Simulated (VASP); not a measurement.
**Geometry relaxation, with input and output: SrNbO₃ (part 1 of 2)**

System: SrNbO₃ (Pm-3m, 5 atoms in the cell).
Method: Kohn-Sham DFT of a periodic cell, PBE, VASP PAW PBE potentials, recommended, no spin polarisation (VASP 6.6.1).

The structure derives from a Materials Project entry.

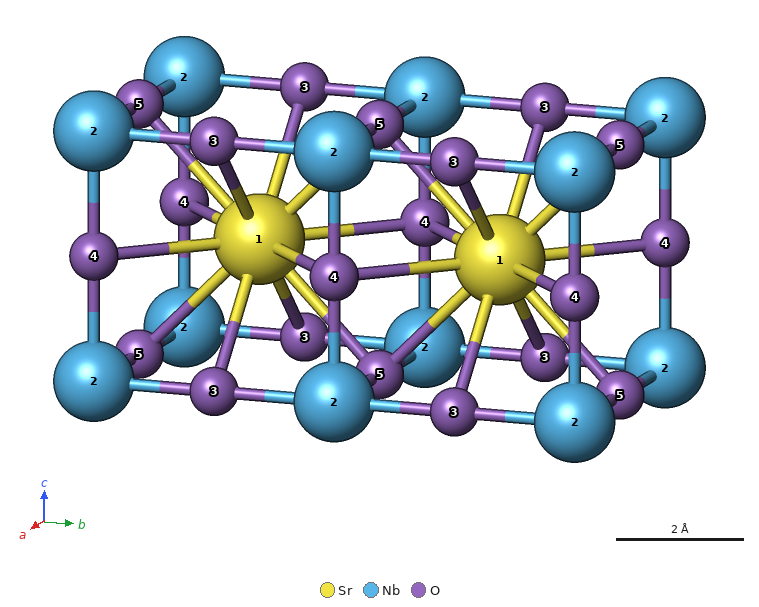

The structure as given in the input (ball-and-stick view of the cell of the calculation, repeated 1 × 2 × 1, seen slightly off an axis; atoms are numbered from 1 in the order of the input).

**Key numbers**

- outcome: converged
- space group (tolerance 0.01 Å): Pm-3m (221)
- electrons treated: 41
- free energy: −40.9914 eV
- Fermi energy: 7.571 eV
- gap on the k-point mesh: none (metallic)
- pressure: 0.00 GPa
- final volume: 66.92 Å³
- largest force (length of the vector) at the end: under 0.001 eV/Å
- final cell: a = 4.060 Å, b = 4.060 Å, c = 4.060 Å, α = 90.00°, β = 90.00°, γ = 90.00°
- hardware: 2 threads of Intel Xeon @ 2.50GHz (Skylake/Cascade Lake), 176 GiB of memory available, shared host
- wall time: 2.5 min (CPU time 5 min)
- peak memory: 0.3 GiB

The cell holds an odd number of electrons but the run has no spin polarisation, so it comes out as a metal.

**INCAR**
```
SYSTEM = SrNbO3
PREC = Accurate
ENCUT = 600
EDIFF = 1E-6
ISMEAR = 1
SIGMA = 0.1
LREAL = .False.
LASPH = .True.
NELM = 80
ALGO = Normal
ISIF = 3
LWAVE = .False.
LCHARG = .False.
GGA = PE
IBRION = 2
NSW = 90
EDIFFG = -0.01
KPAR = 2
```

**KPOINTS**
```
regular mesh
0
Gamma
  10 10 10
  0 0 0
```

**POSCAR**
```
SrNbO3
1.0
    4.0696897567      0.0000000000      0.0000000000
    0.0000000000      4.0696897567      0.0000000000
    0.0000000000      0.0000000000      4.0696897567
Sr Nb O
1 1 3
Direct
    0.5000000000      0.5000000000      0.5000000000
    0.0000000000      0.0000000000      0.0000000000
    0.0000000000      0.5000000000      0.0000000000
    0.0000000000      0.0000000000      0.5000000000
    0.5000000000      0.0000000000      0.0000000000
```

Command:
```bash
cat potpaw_PBE.64/Sr_sv/POTCAR potpaw_PBE.64/Nb_sv/POTCAR potpaw_PBE.64/O/POTCAR > POTCAR
mpirun -np 2 vasp_std > vasp.out
```

**OSZICAR**
```
N       E                     dE             d eps       ncg     rms          rms(c)
DAV:   1     0.421546074479E+03    0.42155E+03   -0.24703E+04  2688   0.188E+03
DAV:   2    -0.147397940664E+02   -0.43629E+03   -0.43092E+03  3392   0.557E+02
DAV:   3    -0.465859699218E+02   -0.31846E+02   -0.31683E+02  4192   0.132E+02
DAV:   4    -0.478286068119E+02   -0.12426E+01   -0.12273E+01  4368   0.241E+01
DAV:   5    -0.478658259136E+02   -0.37219E-01   -0.37194E-01  4096   0.299E+00    0.192E+01
DAV:   6    -0.411026822374E+02    0.67631E+01   -0.46304E+01  3888   0.442E+01    0.122E+01
DAV:   7    -0.409909446059E+02    0.11174E+00   -0.29292E+00  3936   0.125E+01    0.708E+00
DAV:   8    -0.409882354446E+02    0.27092E-02   -0.33258E-01  4072   0.476E+00    0.657E-01
DAV:   9    -0.409885581422E+02   -0.32270E-03   -0.45598E-02  4448   0.134E+00    0.355E-01
DAV:  10    -0.409894117930E+02   -0.85365E-03   -0.52260E-03  4144   0.589E-01    0.898E-02
DAV:  11    -0.409894931251E+02   -0.81332E-04   -0.40467E-04  4024   0.198E-01    0.520E-02
DAV:  12    -0.409895322461E+02   -0.39121E-04   -0.17841E-04  4080   0.102E-01    0.155E-02
DAV:  13    -0.409895332779E+02   -0.10319E-05   -0.12945E-05  3968   0.326E-02    0.833E-03
DAV:  14    -0.409895325160E+02    0.76191E-06   -0.26398E-06  2880   0.127E-02
   1 F= -.40989533E+02 E0= -.40989495E+02  d E =-.409895E+02
       N       E                     dE             d eps       ncg     rms          rms(c)
DAV:   1    -0.410488921421E+02   -0.59359E-01   -0.18951E+00  3624   0.137E+01    0.197E+00
DAV:   2    -0.409993814782E+02    0.49511E-01   -0.20670E-01  3656   0.355E+00    0.699E-01
DAV:   3    -0.409884878476E+02    0.10894E-01   -0.32133E-02  4856   0.167E+00    0.270E-01
DAV:   4    -0.409884027870E+02    0.85061E-04   -0.75367E-03  4632   0.480E-01    0.225E-01
DAV:   5    -0.409888261281E+02   -0.42334E-03   -0.67646E-04  4840   0.152E-01    0.150E-01
DAV:   6    -0.409891987740E+02   -0.37265E-03   -0.88455E-04  4672   0.163E-01    0.456E-02
DAV:   7    -0.409892232565E+02   -0.24483E-04   -0.97226E-05  3880   0.647E-02    0.868E-03
DAV:   8    -0.409892233700E+02   -0.11344E-06   -0.11034E-05  4360   0.215E-02    0.497E-03
DAV:   9    -0.409892235552E+02   -0.18518E-06   -0.47685E-07  2368   0.614E-03
   2 F= -.40989224E+02 E0= -.40989234E+02  d E =0.308961E-03
       N       E                     dE             d eps       ncg     rms          rms(c)
DAV:   1    -0.410072477415E+02   -0.18024E-01   -0.50602E-01  3624   0.709E+00    0.991E-01
DAV:   2    -0.409942565983E+02    0.12991E-01   -0.55216E-02  3632   0.184E+00    0.364E-01
DAV:   3    -0.409913068897E+02    0.29497E-02   -0.83620E-03  4752   0.873E-01    0.156E-01
DAV:   4    -0.409912638871E+02    0.43003E-04   -0.22613E-03  4584   0.256E-01    0.128E-01
DAV:   5    -0.409913618168E+02   -0.97930E-04   -0.18314E-04  4832   0.821E-02    0.843E-02
DAV:   6    -0.409914344949E+02   -0.72678E-04   -0.28019E-04  4720   0.912E-02    0.215E-02
DAV:   7    -0.409914333107E+02    0.11841E-05   -0.24505E-05  3624   0.333E-02    0.524E-03
DAV:   8    -0.409914328587E+02    0.45202E-06   -0.25910E-06  2848   0.120E-02
   3 F= -.40991433E+02 E0= -.40991419E+02  d E =-.190034E-02
```

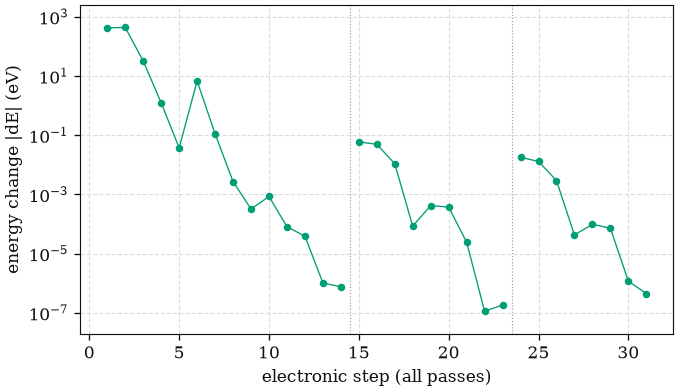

Convergence of the self-consistent field: energy change |dE| against the electronic step. Each stretch between dotted lines is the SCF of one geometry step of a relaxation. The 3 ionic steps take 8 to 14 electronic steps each. The density is held fixed in the first few steps, and dE rises again when its update begins.

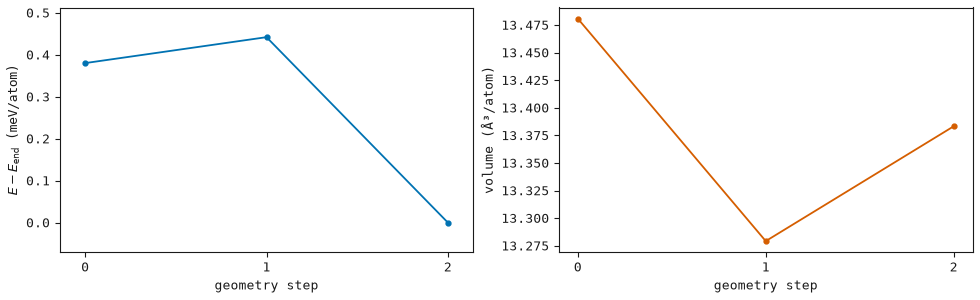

Progress of the relaxation, step by step (steps are counted from 0). The atoms keep their places relative to the cell (all moves are under 0.005 Å). Cell: a = b = c 4.070 → 4.060 Å (−0.2 %). Volume −0.7 %. Among the contacts that change: Sr1–O3 2.878 → 2.871 Å, Nb2–O3 2.035 → 2.030 Å. The space group stays Pm-3m (No. 221). Over 2 geometry steps the energy falls by 0.4 meV per atom. All forces vanish by symmetry, so only the cell relaxes. (Atoms are counted from 1 in the order of the input.)

**Parts of OUTCAR**
```
SYSTEM = SrNbO3
   PREC = Accurate
   ENCUT = 600
   EDIFF = 1E-6
   ISMEAR = 1
   LREAL = .False.
   LASPH = .True.
   NELM = 80
   ISIF = 3
   GGA = PE
   IBRION = 2
   NSW = 90
   EDIFFG = -0.01

 ion  position               nearest neighbor table
   1  0.500  0.500  0.500-   3 2.88   4 2.88   5 2.88   3 2.88   5 2.88   4 2.88   5 2.88   5 2.88
                             3 2.88   4 2.88   3 2.88   4 2.88   2 3.52   2 3.52   2 3.52   2 3.52
   2  0.000  0.000  0.000-   3 2.03   4 2.03   5 2.03   4 2.03   3 2.03   5 2.03   1 3.52   1 3.52
                             1 3.52   1 3.52   1 3.52   1 3.52   1 3.52   1 3.52
   3  0.000  0.500  0.000-   2 2.03   2 2.03   1 2.88   1 2.88   1 2.88   1 2.88
   4  0.000  0.000  0.500-   2 2.03   2 2.03   1 2.88   1 2.88   1 2.88   1 2.88
   5  0.500  0.000  0.000-   2 2.03   2 2.03   1 2.88   1 2.88   1 2.88   1 2.88

  LATTYP: Found a simple cubic cell.
 ALAT       =     4.0696897567

  Lattice vectors:

 A1 = (   4.0696897567,   0.0000000000,   0.0000000000)
 A2 = (   0.0000000000,   4.0696897567,   0.0000000000)
 A3 = (   0.0000000000,   0.0000000000,   4.0696897567)

Analysis of symmetry for initial positions (statically):
=====================================================================
 Subroutine PRICEL returns:
 Original cell was already a primitive cell.

 Routine SETGRP: Setting up the symmetry group for a
 simple cubic supercell.

 Subroutine GETGRP returns: Found 48 space group operations
 (whereof 48 operations were pure point group operations)
 out of a pool of 48 trial point group operations.

The static configuration has the point symmetry O_h .

Analysis of symmetry for dynamics (positions and initial velocities):
=====================================================================
 Subroutine PRICEL returns:
 Original cell was already a primitive cell.

 Routine SETGRP: Setting up the symmetry group for a
 simple cubic supercell.

 Subroutine GETGRP returns: Found 48 space group operations
 (whereof 48 operations were pure point group operations)
 out of a pool of 48 trial point group operations.

The dynamic configuration has the point symmetry O_h .

 Subroutine INISYM returns: Found 48 space group operations
 (whereof 48 operations are pure point group operations),
 and found     1 'primitive' translations

----------------------------------------------------------------------------------------

                                     Primitive cell

  volume of cell :      67.4037

  direct lattice vectors                    reciprocal lattice vectors
     4.069689757  0.000000000  0.000000000     0.245718976  0.000000000  0.000000000
     0.000000000  4.069689757  0.000000000     0.000000000  0.245718976  0.000000000
     0.000000000  0.000000000  4.069689757     0.000000000  0.000000000  0.245718976

  length of vectors
     4.069689757  4.069689757  4.069689757     0.245718976  0.245718976  0.245718976

  position of ions in fractional coordinates (direct lattice)
     0.500000000  0.500000000  0.500000000
     0.000000000  0.000000000  0.000000000
     0.000000000  0.500000000  0.000000000
     0.000000000  0.000000000  0.500000000
     0.500000000  0.000000000  0.000000000

  ion indices of the primitive-cell ions
   primitive index   ion index
                 1           1
                 2           2
                 3           3
                 4           4
                 5           5

----------------------------------------------------------------------------------------

 KPOINTS: regular mesh

Automatic generation of k-mesh.
 Grid dimensions read from file:
 generate k-points for:   10   10   10

 Generating k-lattice:

  Cartesian coordinates                     Fractional coordinates (reciprocal lattice)
     0.024571898  0.000000000  0.000000000     0.100000000  0.000000000  0.000000000
     0.000000000  0.024571898  0.000000000     0.000000000  0.100000000  0.000000000
     0.000000000  0.000000000  0.024571898     0.000000000  0.000000000  0.100000000

  Length of vectors
     0.024571898  0.024571898  0.024571898

  Shift w.r.t. Gamma in fractional coordinates (k-lattice)
     0.000000000  0.000000000  0.000000000

 Subroutine IBZKPT returns following result:
 ===========================================

 Found     56 irreducible k-points:

 Following reciprocal coordinates:
            Coordinates               Weight
  0.000000  0.000000  0.000000      1.000000
  0.100000  0.000000  0.000000      6.000000
  0.200000  0.000000  0.000000      6.000000
  0.300000  0.000000  0.000000      6.000000
  0.400000  0.000000  0.000000      6.000000
  0.500000  0.000000  0.000000      3.000000
  0.100000  0.100000  0.000000     12.000000
  0.200000  0.100000  0.000000     24.000000
  0.300000  0.100000  0.000000     24.000000
  0.400000  0.100000  0.000000     24.000000
  0.500000  0.100000  0.000000     12.000000
  0.200000  0.200000  0.000000     12.000000
  0.300000  0.200000  0.000000     24.000000
  0.400000  0.200000  0.000000     24.000000
  0.500000  0.200000  0.000000     12.000000
  0.300000  0.300000  0.000000     12.000000
  0.400000  0.300000  0.000000     24.000000
  0.500000  0.300000  0.000000     12.000000
  0.400000  0.400000  0.000000     12.000000
  0.500000  0.400000  0.000000     12.000000
  0.500000  0.500000  0.000000      3.000000
  0.100000  0.100000  0.100000      8.000000
  0.200000  0.100000  0.100000     24.000000
  0.300000  0.100000  0.100000     24.000000
 [... further k-points ...]
   k-points           NKPTS =     56   k-points in BZ     NKDIM =     56   number of bands    NBANDS=     24
   number of dos      NEDOS =    301   number of ions     NIONS =      5
   total plane-waves  NPLWV =  46656
   dimension x,y,z NGX =    36 NGY =   36 NGZ =   36
   dimension x,y,z NGXF=    72 NGYF=   72 NGZF=   72
   ions per type =               1   1   3
   NGX,Y,Z   is equivalent  to a cutoff of  14.71, 14.71, 14.71 a.u.
   NGXF,Y,Z  is equivalent  to a cutoff of  29.41, 29.41, 29.41 a.u.
 SYSTEM =  SrNbO3
   PREC   = accura    normal or accurate (medium, high low for compatibility)
   ISTART =      0    job   : 0-new  1-cont  2-samecut
   ICHARG =      2    charge: 1-file 2-atom 10-const
   ISPIN  =      1    spin polarized calculation?
   LNONCOLLINEAR =      F non collinear calculations
   LSORBIT =      F    spin-orbit coupling
   LASPH  =      T    aspherical Exc in radial PAW
   ENCUT  =  600.0 eV  44.10 Ry    6.64 a.u.   8.13  8.13  8.13*2*pi/ulx,y,z
   NELM   =     80;   NELMIN=  2; NELMDL= -5     # of ELM steps
   EDIFF  = 0.1E-05   stopping-criterion for ELM
   LREAL  =      F    real-space projection
   EDIFFG = -.1E-01   stopping-criterion for IOM
   NSW    =     90    number of steps for IOM
   IBRION =      2    ionic relax: 0-MD 1-quasi-New 2-CG
   NFREE  =      1    steps in history (QN), initial steepest desc. (CG)
   ISIF   =      3    stress and relaxation
   ISYM   =      2    0-nonsym 1-usesym 2-fastsym
   POTIM  = 0.5000    time-step for ionic-motion
   TEBEG  =    0.0;   TEEND  =   0.0 temperature during run
   PSTRESS=    0.0 pullay stress
   NELECT =      41.0000    total number of electrons
   NUPDOWN=      -1.0000    fix difference up-down
   EMIN   =  10.00;   EMAX   =-10.00  energy-range for DOS
   EFERMI =   0.00;   METHOD = LEGACY
   ISMEAR =     1;   SIGMA  =   0.10  broadening in eV -4-tet -1-fermi 0-gaus
   EFERMI_NEDOS =   21; number of points for ismear=-14 and -15
   IALGO  =     38    algorithm
   IMIX   =      4    mixing-type and parameters
     AMIX     =   0.40;   BMIX     =  1.00
     AMIX_MAG =   1.60;   BMIX_MAG =  1.00
  volume/ion in A,a.u.               =      13.48        90.97
  Fermi-wavevector in a.u.,A,eV,Ry     =   1.387101  2.621241 26.178286  1.924050
  Thomas-Fermi vector in A             =   2.511354
   LORBIT       =      0    0 simple, 1 ext, 2 COOP (PROOUT), +10 PAW based schemes
   GGA     = PE    functional components
   LHFCALC =     F    Hartree Fock is set to
   AEXX    =    0.0000 exact exchange contribution
   IVDW    =     0    specifies the selected vdW correction
   LEPSILON=     F    determine dielectric tensor
   LRPA    =     F    only Hartree local field effects (RPA)
 conjugate gradient relaxation of ions
 non-spin polarized calculation
 Methfessel and Paxton  Order N= 1 SIGMA  =   0.10
  energy-cutoff  :      600.00
  volume of cell :       67.40
 maximum number of plane-waves:      2301
 NGX is ok and might be reduce to    36
   NGX = 17   NGY = 17   NGZ = 17

--------------------------------------- Ionic step        1  -------------------------------------------

 number of electron      40.9999989 magnetization
```
